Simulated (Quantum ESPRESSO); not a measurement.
# LaMnO3: parallel and opposed starts

Wanted: the moments of LaMnO3 and the energy of each order that was tried.

Main program and level: Quantum ESPRESSO 7.5; PBEsol; plane waves with GBRV 1.5 PBEsol potentials, no spin-orbit coupling.

## (1) Set-up

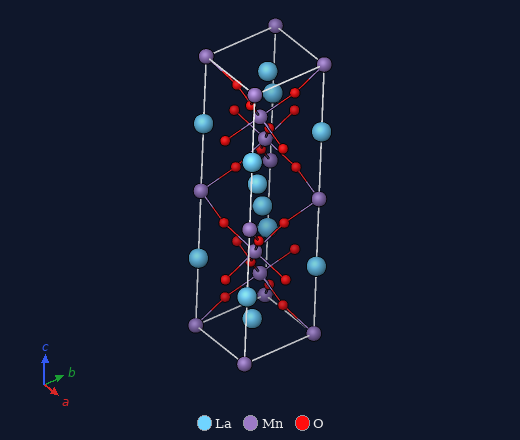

Start, viewed slightly off an axis; lanthanum blue, manganese light purple, oxygen red. This picture shows the conventional cell, with its axes. Bonds to atoms that aren't drawn are left out. Some periodic images of atoms are drawn too.

The cell comes from the Crystallography Open Database.

## (2) Run 1, typed as ferro ++

The signs are those of the starting moments on the seeded atoms, the atoms that are given a moment.

Input file pw.in:

```
&CONTROL
  calculation = 'scf'
  prefix = 'pwscf'
  outdir = './tmp'
  pseudo_dir = './pseudo'
  disk_io = 'nowf'
/
&SYSTEM
  ibrav = 0
  celldm(1) = 8
  nat = 10
  ntyp = 3
  ecutwfc = 40
  ecutrho = 280
  nbnd = 62
  occupations = 'smearing'
  smearing = 'fd'
  degauss = 0.00367493
  nspin = 2
  starting_magnetization(1) = 0
  starting_magnetization(2) = 0.3
  starting_magnetization(3) = 0
/
&ELECTRONS
  conv_thr = 2d-08
  electron_maxstep = 150
  mixing_beta = 0.3
/
ATOMIC_SPECIES
La    138.9055 la_pbesol_v1.uspp.F.UPF
Mn     54.9380 mn_pbesol_v1.5.uspp.F.UPF
O      15.9990 o_pbesol_v1.2.uspp.F.UPF
CELL_PARAMETERS alat
   0.6496878416463    0.3750974502687    1.0453335012643
  -0.6496878416463    0.3750974502687    1.0453335012643
   0.0000000000000   -0.7501949005373    1.0453335012643
ATOMIC_POSITIONS crystal
La      0.7500000000    0.7500000000    0.7500000000
La      0.2500000000    0.2500000000    0.2500000000
Mn      0.0000000000    0.0000000000    0.0000000000
Mn      0.5000000000    0.5000000000    0.5000000000
O       0.8067000000    0.6933000000    0.2500000000
O       0.2500000000    0.8067000000    0.6933000000
O       0.6933000000    0.2500000000    0.8067000000
O       0.1933000000    0.3067000000    0.7500000000
O       0.7500000000    0.1933000000    0.3067000000
O       0.3067000000    0.7500000000    0.1933000000
K_POINTS automatic
4 4 4 0 0 0
```

The run is started by

```console
> OMP_NUM_THREADS=1 mpirun -n 4 pw.x -nk 4 -in pw.in > pw.out
```

What it wrote:

```text
Program PWSCF v.7.5 starts

     Message from routine setup:
     using ibrav=0 with symmetry is DISCOURAGED, use correct ibrav instead

     K-points division:     npool     =       4
     Subspace diagonalization in iterative solution of the eigenvalue problem:

     G-vector sticks info
     --------------------
     sticks:   dense  smooth     PW     G-vecs:    dense   smooth      PW
     Sum        2061    1167    349                61977    26739    4297

     Using Slab Decomposition

     bravais-lattice index     =            0
     lattice parameter (alat)  =       8.0000  a.u.
     unit-cell volume          =     782.5731 (a.u.)^3
     number of atoms/cell      =           10
     number of atomic types    =            3
     number of electrons       =        88.00
     number of Kohn-Sham states=           62
     kinetic-energy cutoff     =      40.0000  Ry
     charge density cutoff     =     280.0000  Ry
     scf convergence threshold =      2.0E-08
     mixing beta               =       0.3000
     number of iterations used =            8  plain     mixing
     Exchange-correlation= SLA  PW   PSX  PSC
                           (   1   4  10   8   0   0   0)

     celldm(1)=   8.000000  celldm(2)=   0.000000  celldm(3)=   0.000000
     celldm(4)=   0.000000  celldm(5)=   0.000000  celldm(6)=   0.000000

     crystal axes: (cart. coord. in units of alat)
               a(1) = (   0.649688   0.375097   1.045334 )
               a(2) = (  -0.649688   0.375097   1.045334 )
               a(3) = (   0.000000  -0.750195   1.045334 )

     reciprocal axes: (cart. coord. in units 2 pi/alat)
               b(1) = (  0.769600  0.444329  0.318877 )
               b(2) = ( -0.769600  0.444329  0.318877 )
               b(3) = (  0.000000 -0.888658  0.318877 )

     PseudoPot. # 1 for La read from file:
     la_pbesol_v1.uspp.F.UPF
     Pseudo is Ultrasoft + core correction, Zval = 11.0
     Generated by new atomic code, or converted to UPF format
     Using radial grid of  995 points,  8 beta functions with:
                l(1) =   0
                l(2) =   0
                l(3) =   1
                l(4) =   1
                l(5) =   2
                l(6) =   2
                l(7) =   3
                l(8) =   3
     Q(r) pseudized with  8 coefficients,  rinner =    1.700   1.700   1.700
                                                       1.700   1.700   1.700
                                                       1.700

     PseudoPot. # 2 for Mn read from file:
     mn_pbesol_v1.5.uspp.F.UPF
     Pseudo is Ultrasoft + core correction, Zval = 15.0
     Generated by new atomic code, or converted to UPF format
     Using radial grid of  859 points,  6 beta functions with:
                l(1) =   0
                l(2) =   0
                l(3) =   1
                l(4) =   1
                l(5) =   2
                l(6) =   2
     Q(r) pseudized with  8 coefficients,  rinner =    0.950   0.950   0.950
                                                       0.950   0.950

     PseudoPot. # 3 for O  read from file:
     o_pbesol_v1.2.uspp.F.UPF
     Pseudo is Ultrasoft + core correction, Zval =  6.0
     Generated by new atomic code, or converted to UPF format
     Using radial grid of  737 points,  5 beta functions with:
                l(1) =   0
                l(2) =   0
                l(3) =   1
                l(4) =   1
                l(5) =   2
     Q(r) pseudized with  8 coefficients,  rinner =    0.900   0.900   0.900
                                                       0.900   0.900

     atomic species   valence    mass     pseudopotential
     La               11.00   138.90550     La( 1.00)
     Mn               15.00    54.93800     Mn( 1.00)
     O                 6.00    15.99900     O ( 1.00)

     Starting magnetic structure
     atomic species   magnetization
     La              0.000
     Mn              0.300
     O               0.000

     12 Sym. Ops., with inversion, found ( 6 have fractional translation)

   Cartesian axes

     site n.     atom                  positions (alat units)
         1        La     tau(   1) = (   0.0000000   0.0000000   2.3520004  )
         2        La     tau(   2) = (   0.0000000   0.0000000   0.7840001  )
         3        Mn     tau(   3) = (   0.0000000   0.0000000   0.0000000  )
         4        Mn     tau(   4) = (   0.0000000   0.0000000   1.5680003  )
         5        O      tau(   5) = (   0.0736746   0.3750975   1.8293336  )
         6        O      tau(   6) = (  -0.3616812  -0.1237446   1.8293336  )
         7        O      tau(   7) = (   0.2880066  -0.2513528   1.8293336  )
         8        O      tau(   8) = (  -0.0736746  -0.3750975   1.3066669  )
         9        O      tau(   9) = (   0.3616812   0.1237446   1.3066669  )
        10        O      tau(  10) = (  -0.2880066   0.2513528   1.3066669  )

     number of k points=    13  Fermi-Dirac smearing, width (Ry)=  0.0037
                       cart. coord. in units 2pi/alat
        k(    1) = (   0.0000000   0.0000000   0.0000000), wk =   0.0156250
        k(    2) = (   0.0000000  -0.2221645   0.0797194), wk =   0.0937500
        k(    3) = (  -0.0000000   0.4443290  -0.1594387), wk =   0.0468750
        k(    4) = (  -0.1924001  -0.1110822   0.1594387), wk =   0.0937500
        k(    5) = (  -0.1924001   0.5554112  -0.0797194), wk =   0.1875000
        [... 8 further k-points ...]

     Dense  grid:    61977 G-vectors     FFT dimensions: (  60,  60,  60)

     Smooth grid:    26739 G-vectors     FFT dimensions: (  48,  48,  48)

     Check: negative core charge=   -0.000026
     Generating pointlists ...
     new r_m :   0.2376 (alat units)  1.9008 (a.u.) for type    1
     new r_m :   0.1910 (alat units)  1.5281 (a.u.) for type    2
     new r_m :   0.1910 (alat units)  1.5281 (a.u.) for type    3

     Initial potential from superposition of free atoms

     starting charge      86.9411, renormalised to      88.0000

     negative rho (up, down):  7.672E-02 7.688E-02
     Starting wfcs are   90 randomized atomic wfcs

     Self-consistent Calculation

     iteration #  1     ecut=    40.00 Ry     beta= 0.30
     Davidson diagonalization with overlap
     ethr =  1.00E-02,  avg # of iterations =  2.0

     negative rho (up, down):  7.221E-02 7.445E-02

     total energy              =    -820.27505702 Ry
     estimated scf accuracy    <       3.10183585 Ry

     total magnetization       =     7.81 Bohr mag/cell
     absolute magnetization    =     7.92 Bohr mag/cell

     iteration #  2     ecut=    40.00 Ry     beta= 0.30
     Davidson diagonalization with overlap
     ethr =  3.52E-03,  avg # of iterations =  3.6

     negative rho (up, down):  6.938E-02 7.071E-02

     total energy              =    -820.94623049 Ry
     estimated scf accuracy    <       0.25237475 Ry

     total magnetization       =     7.47 Bohr mag/cell
     absolute magnetization    =     7.81 Bohr mag/cell

     iteration #  3     ecut=    40.00 Ry     beta= 0.30
     Davidson diagonalization with overlap
     ethr =  2.87E-04,  avg # of iterations =  6.4

     negative rho (up, down):  6.439E-02 6.547E-02

     total energy              =    -820.99568930 Ry
     estimated scf accuracy    <       0.04729185 Ry

     total magnetization       =     7.56 Bohr mag/cell
     absolute magnetization    =     7.77 Bohr mag/cell

     [... further iterations left out ...]

     iteration # 11     ecut=    40.00 Ry     beta= 0.30
     Davidson diagonalization with overlap
     ethr =  8.31E-09,  avg # of iterations =  3.0

     negative rho (up, down):  5.588E-02 5.868E-02

     total energy              =    -821.00567497 Ry
     estimated scf accuracy    <       0.00000073 Ry

     total magnetization       =     7.38 Bohr mag/cell
     absolute magnetization    =     7.56 Bohr mag/cell

     iteration # 12     ecut=    40.00 Ry     beta= 0.30
     Davidson diagonalization with overlap
     ethr =  8.27E-10,  avg # of iterations =  3.4

     negative rho (up, down):  5.590E-02 5.868E-02

     total energy              =    -821.00567493 Ry
     estimated scf accuracy    <       0.00000043 Ry

     total magnetization       =     7.38 Bohr mag/cell
     absolute magnetization    =     7.55 Bohr mag/cell

     iteration # 13     ecut=    40.00 Ry     beta= 0.30
     Davidson diagonalization with overlap
     ethr =  4.91E-10,  avg # of iterations =  3.0

     negative rho (up, down):  5.590E-02 5.868E-02

     total energy              =    -821.00567509 Ry
     estimated scf accuracy    <       0.00000008 Ry

     total magnetization       =     7.38 Bohr mag/cell
     absolute magnetization    =     7.55 Bohr mag/cell

     iteration # 14     ecut=    40.00 Ry     beta= 0.30
     Davidson diagonalization with overlap
     ethr =  8.86E-11,  avg # of iterations =  2.3

     negative rho (up, down):  5.590E-02 5.868E-02

     Magnetic moment per site  (integrated on atomic sphere of radius R)
     atom   1 (R=0.238)  charge=  6.4277  magn=  0.0142
     atom   2 (R=0.238)  charge=  6.4277  magn=  0.0142
     atom   3 (R=0.191)  charge= 11.9684  magn=  2.9943
     atom   4 (R=0.191)  charge= 11.9684  magn=  2.9943
     atom   5 (R=0.191)  charge=  5.3934  magn=  0.0617
     atom   6 (R=0.191)  charge=  5.3934  magn=  0.0617
     atom   7 (R=0.191)  charge=  5.3934  magn=  0.0617
     atom   8 (R=0.191)  charge=  5.3934  magn=  0.0617
     atom   9 (R=0.191)  charge=  5.3934  magn=  0.0617
     atom  10 (R=0.191)  charge=  5.3934  magn=  0.0617

     End of self-consistent calculation

     [... lines left out ...]
     the Fermi energy is    14.8769 ev

!    total energy              =    -821.00567512 Ry
     estimated scf accuracy    <          5.7E-09 Ry
     smearing contrib. (-TS)   =      -0.00116101 Ry
     internal energy E=F+TS    =    -821.00451411 Ry

     The total energy is F=E-TS. E is the sum of the following terms:
     one-electron contribution =    -289.87462926 Ry
     hartree contribution      =     202.54625446 Ry
     xc contribution           =    -194.27427566 Ry
     ewald contribution        =    -539.40186366 Ry

     total magnetization       =     7.38 Bohr mag/cell
     absolute magnetization    =     7.55 Bohr mag/cell

     convergence has been achieved in  14 iterations

=------------------------------------------------------------------------------=
   JOB DONE.
=------------------------------------------------------------------------------=
```

It took 54 s on 4 MPI ranks of Intel Xeon Platinum 8488C (Sapphire Rapids), shared host; peak memory 1.1 GiB.

Spin moment in the atom's sphere by atom:

| atom | spin moment in the atom's sphere (μB) |
| --- | --- |
| La1 | 0.01 |
| La2 | 0.01 |
| Mn3 | 2.99 |
| Mn4 | 2.99 |
| O5 | 0.06 |
| O6 | 0.06 |
| O7 | 0.06 |
| O8 | 0.06 |
| O9 | 0.06 |
| O10 | 0.06 |

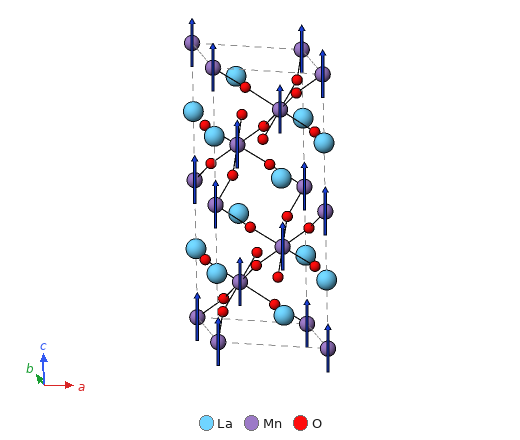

Spin moment in the atom's sphere as arrows, the longest 2.99 μB. Up and down stand for the sign. Arrows give size and sign along the axis of quantisation, drawn up and down the page. Bonds to atoms that aren't drawn are left out. Some periodic images of atoms are drawn too.

This step gave:

| Property | Result |
| --- | --- |
| smearing term TS | 0.01580 eV |
| magnetization | 7.381 μB |
| absolute magnetization | 7.554 μB |
| final state | ferromagnetic |

(Continued in part 2 of 2.)

[Logs and program files are shortened in this print: banners, set-up blocks, solver, clock and traceback lines can be left out without a mark of their own.]

[Logs are printed without paths, hosts, clocks, repeated set-up lines and the standing remarks that a program may print on its own settings, such as how far it seeks lower states.]

[Hosts, paths, dates, database ids (printed as entryN), source tags and the programs' standing remarks are cut or masked in the printed files.]

[Where a cell is said to come from a database of computed structures, the database is the Materials Project.]
